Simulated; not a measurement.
# Li₂O: vibrational heat capacity

Li₂O (space group Fm3̄m, No. 225); a = 4.626 Å. The phonons behind the curve were computed with PBE by density-functional perturbation theory on 4 × 4 × 4 wavevectors, at the computed lattice constants.

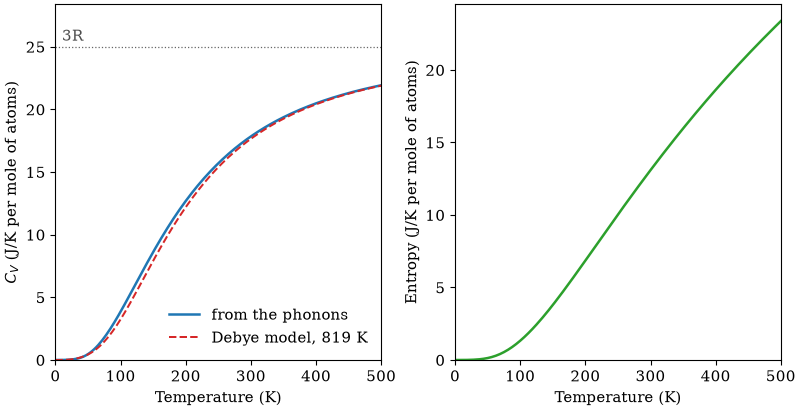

At 300 K the heat capacity is 17.8 J/K per mole of atoms, 72 % of the classical 3R = 24.9. Half of 3R is reached at 197 K. The highest phonon frequency is 714 cm⁻¹, which corresponds to 1028 K: far below that temperature the stiffest modes are hardly excited. The dashed line is a Debye model with 819 K, taken from the second moment of the spectrum. It departs most near 131 K, where it is 0.7 J/K lower than the sum over the computed modes. The vibrational entropy at 300 K is 13.1 J/K per mole of atoms. All of this is harmonic, at constant volume.

Cost of the run (DFPT phonons, PBE, Li2O, 3 atoms, k-mesh 8×8×8, cutoff 420 eV, q-mesh 4×4×4): 86 s of wall time on 4 threads of Arm Neoverse V1, shared host.
